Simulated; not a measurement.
**Single-point calculation of Al$_{2}$H$_{2}$Se**

The run: single-point calculation of Al$_{2}$H$_{2}$Se. Method and program: RKS r2SCAN-D4/def2-TZVPP.

The geometry comes from this level: PBE0-D4/def2-TZVP.

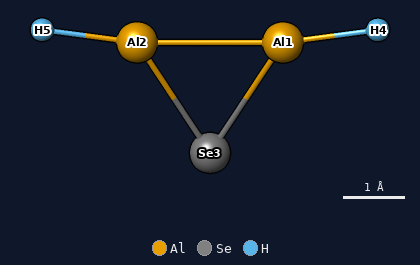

Figure 1. The input geometry (ball-and-stick view, seen at a tilt; atoms are numbered from 1 in the order of the input). Sticks mark near contacts.

### Input file
```yaml
crystal:
  periodic: [false, false, false]
  atoms:
    - {symbol: Al, position_ang: [-1.001377, -0.640309, -0.357219]}
    - {symbol: Al, position_ang: [1.109514, 0.056869, 0.553269]}
    - {symbol: Se, position_ang: [-0.295999, 1.596891, -0.536612]}
    - {symbol: H, position_ang: [-2.335971, -1.309352, -0.877784]}
    - {symbol: H, position_ang: [2.523831, 0.295901, 1.218345]}
basis:
  gaussian: {orbitals: def2-TZVPP}
hamiltonian: {xc: r2scan, dispersion: d4}
```

Run on 2 threads of Arm Neoverse V2, 23 GiB of memory available, shared host.

Run as:
```bash
dft run in.yaml --threads 2 --pin off --events-out ev --progress --plain --max-ram 4352MiB
```

### The program's output
```
Functional definition: r2SCAN
  name "r2SCAN"
  cite "Furness, Kaplan, Ning, Perdew & Sun, J. Phys. Chem. Lett. 11, 8208 (2020) doi:10.1021/acs.jpclett.0c02405"
  cite "Furness, Kaplan, Ning, Perdew & Sun, J. Phys. Chem. Lett. 11, 9248 (2020) doi:10.1021/acs.jpclett.0c03077"
  parent r2scan
  parameter k0 = 0.174
  parameter k1 = 0.065
  parameter a1 = 4.9479
  exchange = r2scan_x(k0 = k0, k1 = k1, a1 = a1)
  correlation = r2scan_c
1043 factors; their error is unknown
mean field evaluation 1: about -78574.2463 eV, gradient 2.0e1 eV
mean field evaluation 2: about -78572.9993 eV, gradient 2.9e1 eV
mean field evaluation 4: about -78575.7742 eV, gradient 2.4e0 eV
mean field evaluation 8: about -78575.7914 eV, gradient 1.8e-2 eV
mean field evaluation 16: about -78575.7571 eV, gradient 1.7e-5 eV
mean field -78575.75712964 eV, -2887.6058139532 hartree, gradient 1.7e-5 eV, S^2 0.000000; 0 other end points of the search recorded, 0 dependent functions left out
reference -78575.75714161 eV, -2887.6058143931 hartree; 31, 31 occupied and 129, 129 virtual orbitals, 1043 factors
Total energy: -78575.78102334 eV, -2887.6066920304 hartree
```

### Key numbers

| quantity | value |
| --- | --- |
| outcome | converged |
| total energy | −78575.7810 eV |
| mean-field energy | −78575.7571 eV |
| dispersion energy | −0.0239 eV |
| SCF solution under orbital rotations | stable |
| wall time | 3.9 s (CPU time 7.2 s) |
| peak memory | 0.19 GiB |
